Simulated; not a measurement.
System: BeI (sheet), 4 atoms in the cell.

```xyz
4
Lattice="3.6663 0.0000 0.0000 -1.8331 3.1751 0.0000 0.0000 0.0000 33.8756" Properties=species:S:1:pos:R:3 pbc="T T T"
Be    1.8331    1.0584   10.0224
Be    0.0000    2.1167    7.9776
I     0.0000    2.1167   11.5078
I     1.8331    1.0584    6.4922
```

Level of theory: DFT PBE, scalar-relativistic, plane waves, PAW, no spin polarisation, 12×12×1 k mesh, 420 eV cutoff.

What will the band structure look like? The path is Γ–M–K–Γ.

A metal: 2 bands cross the Fermi level along this path. The last band that the electron count would fill rises to 0.39 eV above the Fermi level at K, leaving holes there, and the next band dips to 0.11 eV below it at M, holding electrons: an overlap of 0.50 eV. Bands cross the Fermi level on every line of the path. At Γ the nearest levels lie 1.60 eV below and 2.61 eV above the Fermi level.

The structure is an invented one, so it need not be a known or stable phase.

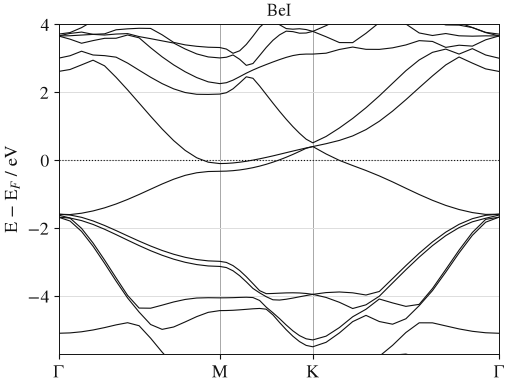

Band structure. Energies are counted from the Fermi level.

Time and hardware: the PBE single point behind this (4 atoms in its input) took 79 s of wall time on one thread of Arm Neoverse V1, with a peak memory of 0.63 GiB. The host was shared with other jobs. The program was a development build.
